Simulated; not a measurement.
# TiN+ (singlet): one geometry, many settings at distance Ti1–N2 = 2.845 Å

Aim: run TiN+ (singlet) at one geometry under a spread of methods and options, and see what each costs and gives.

Method: the settings change from run to run; program: unnamed code, Gaussian basis.

52 further runs of the same task are left out: 26 for a known fault of the program, 1 for a mislabelled method, 19 that didn't finish, 6 set aside as unsound or not needed.

## Step 1: What is computed

The geometry derives from a PBE0/def2-TZVP stationary point (not a proven minimum). One bond is set to the value named and the two fragments are kept rigid.

2 atoms, charge 1, spin multiplicity 1.

Atoms are counted from 1 here; the program's logs count them from 0.

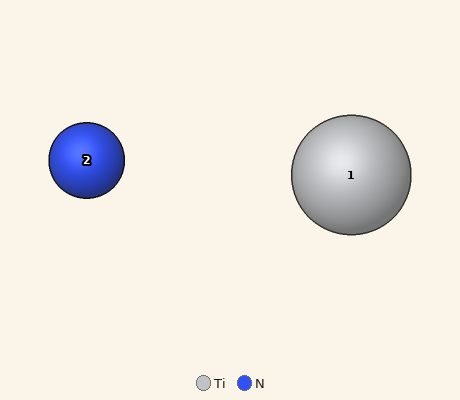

The structure; titanium light grey, nitrogen blue; atoms are numbered from 1 in the order of the file.

## Step 2: MRCISD+Q(relaxed)(4,2)/STO-3G

in.yaml reads:

```yaml
crystal:
  periodic: [false, false, false]
  atoms:
    - {symbol: Ti, position_ang: [0.000000, 0.000000, 0.000000]}
    - {symbol: N, position_ang: [0.000000, 0.000000, 2.845000]}
basis:
  gaussian: {orbitals: STO-3G}
total_charge: 1
correlation: {method: fic_mrcisd_q_relaxed, electrons: valence, active_space: {window: {electrons: 4, orbitals: 2}}}
```

On the command line:

```bash
$ dft run in.yaml --threads 1 --pin off --events-out ev --progress --plain --max-ram 2393MiB
```

The log of the run, shortened:

```text
Functional definition: HF
  name "HF"
  cite "Fock, Z. Phys. 61, 126 (1930) doi:10.1007/BF01340294"
  parent pbe
[...]
299 factors; integrals over basis functions are off by at most 1.5e-4 eV
[...]
mean field -24297.95589497 eV, -892.9334093942 hartree, gradient 2.4e-6 eV, S^2 0.000000; 6 other end points of the search recorded, 0 dependent functions left out; unrestricted orbitals would lower it
reference -24297.95589497 eV, -892.9334093942 hartree; 14, 14 occupied and 9, 9 virtual orbitals, 299 factors
state -24297.95589497 eV, -892.9334093942 hartree
contracted CI cycle   1: correlation 0.00000000 eV, 0.0000000000 hartree, residual 1.51e1 eV
contracted CI cycle   2: correlation -4.30153416 eV, -0.1580784646 hartree, residual 4.92e0 eV
contracted CI cycle   3: correlation -4.96255986 eV, -0.1823707111 hartree, residual 2.03e0 eV
contracted CI cycle   4: correlation -5.08321577 eV, -0.1868047340 hartree, residual 1.12e0 eV
contracted CI cycle   5: correlation -5.12804728 eV, -0.1884522616 hartree, residual 6.99e-1 eV
contracted CI cycle   6: correlation -5.14305888 eV, -0.1890039276 hartree, residual 4.05e-1 eV
contracted CI cycle   7: correlation -5.14825658 eV, -0.1891949398 hartree, residual 2.30e-1 eV
contracted CI cycle   8: correlation -5.14958365 eV, -0.1892437085 hartree, residual 1.03e-1 eV
contracted CI cycle   9: correlation -5.14993931 eV, -0.1892567788 hartree, residual 6.13e-2 eV
contracted CI cycle  10: correlation -5.15005649 eV, -0.1892610851 hartree, residual 3.64e-2 eV
contracted CI cycle  11: correlation -5.15010384 eV, -0.1892628251 hartree, residual 2.22e-2 eV
contracted CI cycle  12: correlation -5.15011942 eV, -0.1892633977 hartree, residual 1.32e-2 eV
contracted CI cycle  13: correlation -5.15012616 eV, -0.1892636455 hartree, residual 8.75e-3 eV
contracted CI cycle  14: correlation -5.15012810 eV, -0.1892637169 hartree, residual 4.34e-3 eV
contracted CI cycle  15: correlation -5.15012864 eV, -0.1892637365 hartree, residual 2.26e-3 eV
contracted CI cycle  16: correlation -5.15012877 eV, -0.1892637413 hartree, residual 1.11e-3 eV
contracted CI cycle  17: correlation -5.15012880 eV, -0.1892637427 hartree, residual 6.52e-4 eV
state -24297.95589497 eV, -892.9334093942 hartree; corrected -24304.69421328 eV, -893.1810380247 hartree
WARN: 2 active orbitals are nearly empty or full. The corrections depend on them more than the energy does, and are more stable in an active space without them
Total energy: -24304.69421328 eV, -893.1810380247 hartree
```

It took 0.99 s on 1 thread of Arm Neoverse V1, shared host.

From the report: 1 determinant; active occupations 2.00, 2.00. The report marks this result as in doubt.

## Step 3: BCCD(T) on RHF/def2-mTZVP

in.yaml reads:

```yaml
crystal:
  periodic: [false, false, false]
  atoms:
    - {symbol: Ti, position_ang: [0.000000, 0.000000, 0.000000]}
    - {symbol: N, position_ang: [0.000000, 0.000000, 2.845000]}
basis:
  gaussian: {orbitals: def2-mTZVP}
total_charge: 1
magnetization: {spin_polarized: false}
correlation: {method: bccd_t, electrons: valence}
output: {forces: true}
```

The command is unchanged.

The log of the run, shortened:

```text
Functional definition: HF
  name "HF"
  cite "Fock, Z. Phys. 61, 126 (1930) doi:10.1007/BF01340294"
  parent pbe
[...]
492 factors; integrals over basis functions are off by at most 2.0e-4 eV
[...]
mean field -24553.52957997 eV, -902.3255690838 hartree, gradient 7.4e-10 eV, S^2 0.000000; 34 other end points of the search recorded, 0 dependent functions left out; unrestricted orbitals would lower it
[...]
determinant -24553.52957997 eV, -902.3255690838 hartree, with singles and doubles -24564.13368226 eV, -902.7152626551 hartree
determinant -24553.52880806 eV, -902.3255407167 hartree, with singles and doubles -24564.13205715 eV, -902.7152029335 hartree
determinant -24553.13974969 eV, -902.3112430851 hartree, with singles and doubles -24563.85378379 eV, -902.7049765763 hartree
determinant -24553.01385626 eV, -902.3066165869 hartree, with singles and doubles -24563.67489284 eV, -902.6984024549 hartree
[...]
unrestricted determinant -24560.80432995 eV, -902.5929112146 hartree, S^2 2.9494
6 core orbitals not correlated: weight in the atoms' cores, before any rotation towards them, 1.000 or more for the frozen orbitals, at most 0.000 for the correlated occupied ones
reference -24553.52957997 eV, -902.3255690838 hartree; 8, 8 occupied and 38, 38 virtual orbitals, 492 factors
second order -9.13770344 eV of doubles, -0.00000000 eV of singles
cycle   1  -10.66423093 eV  change    9.7e-2 eV  update   6.2e-2
[...]
cycle 161  -10.70894097 eV  change  -4.7e-10 eV  update   1.8e-9
perturbative correction -0.72049466 eV, -0.0264776905 hartree
WARN: in the space of 8 natural orbitals, full CI finds another state of this spin 3.548 eV below this run's state, or below the method's energy where it doesn't find this run's state
[...]
the multipliers restart with 30 DIIS vectors
Total energy: -24564.95901560 eV, -902.7455930960 hartree
Atom 0 at     0.000000     0.000000     0.000000 Å, force     0.000000    -0.000000     1.850699 eV/Å
Atom 1 at     0.000000     0.000000     2.845000 Å, force    -0.000000     0.000000    -1.850699 eV/Å
Dipole moment:     0.000000    -0.000000    -1.285282 e Å
```

It took 85 s on 1 thread of Arm Neoverse V1, shared host.

From the report: correlation -11.4294 eV; largest double amplitude 0.18. The report marks this result as in doubt.

## Step 4: CCSDT(Q) on UHF/STO-3G

in.yaml reads:

```yaml
crystal:
  periodic: [false, false, false]
  atoms:
    - {symbol: Ti, position_ang: [0.000000, 0.000000, 0.000000]}
    - {symbol: N, position_ang: [0.000000, 0.000000, 2.845000]}
basis:
  gaussian: {orbitals: STO-3G}
total_charge: 1
magnetization: {spin_polarized: true, initial_magnetization: 0}
correlation: {method: ccsdt_q, electrons: valence}
scf: {lower_state_search: off}
output: {forces: true}
```

Same command.

The log of the run, shortened:

```text
Functional definition: HF
  name "HF"
  cite "Fock, Z. Phys. 61, 126 (1930) doi:10.1007/BF01340294"
  parent pbe
[...]
432 factors; integrals over basis functions are off by at most 5.8e-8 eV
[...]
mean field -24302.99063757 eV, -893.1184327721 hartree, gradient 1.6e-6 eV, S^2 2.262401; 0 other end points of the search recorded, 0 dependent functions left out
6 core orbitals not correlated: weight in the atoms' cores, before any rotation towards them, 1.000 or more for the frozen orbitals, at most 0.000 for the correlated occupied ones
reference -24302.99063757 eV, -893.1184327721 hartree; 8, 8 occupied and 9, 9 virtual orbitals, 432 factors
second order -2.00692005 eV of doubles, -0.00000000 eV of singles
cycle   1  -2.35625839 eV  change   -3.5e-1 eV  update   8.4e-2
[...]
cycle  97  -4.60400201 eV  change   -1.9e-9 eV  update   3.6e-8
perturbative correction -0.04613833 eV, -0.0016955523 hartree
WARN: these amplitudes may be one of several solutions (largest doubles amplitude 0.58, level shift 0.00 eV)
[...]
the multipliers restart with 30 DIIS vectors
Total energy: -24307.64077791 eV, -893.2893222776 hartree
Atom 0 at     0.000000     0.000000     0.000000 Å, force     0.000000     0.000000     0.543379 eV/Å
Atom 1 at     0.000000     0.000000     2.845000 Å, force    -0.000000    -0.000000    -0.543379 eV/Å
Dipole moment:     0.000000     0.000000    -0.411456 e Å
Checks for a lower state left out: starts, cluster_reference, orbital_swaps, neighbouring_geometries, increment
```

Wall time 2.6 min (1 thread of Arm Neoverse V1, shared host); peak memory 0.56 GiB.

From the report: ⟨S²⟩ of the determinant 2.262 (pure singlet: 0.00); correlation -4.6501 eV; T1 0.052; largest double amplitude 0.58. The determinant is far from a pure spin state, so its energy mixes those of several spin states (harmless only where they are near-degenerate, as at dissociation). The report flags that the cluster equations may have other roots.

## Step 5: All runs side by side

 † marks a result that the program doubts.

```csv
level,correlated,functions,energy (eV),time
"MRCISD+Q(relaxed)(4,2)/STO-3G †",valence,23,-24304.6942,0.99 s
BCCD(T) on RHF/def2-mTZVP †,valence,52,-24564.9590,85 s
CCSDT(Q) on UHF/STO-3G †,valence,23,-24307.6408,2.6 min
```

## Step 6: What came out

```
quantity                                    value
    runs                                        3
quickest  MRCISD+Q(relaxed)(4,2)/STO-3G †, 0.99 s
 slowest        CCSDT(Q) on UHF/STO-3G †, 2.6 min
```

Total energies in different bases, with other cores or another treatment of relativity can't be set against each other. CCSDT(Q) on UHF/STO-3G † took 159 times as long as MRCISD+Q(relaxed)(4,2)/STO-3G †; the jobs differ in more than the method.
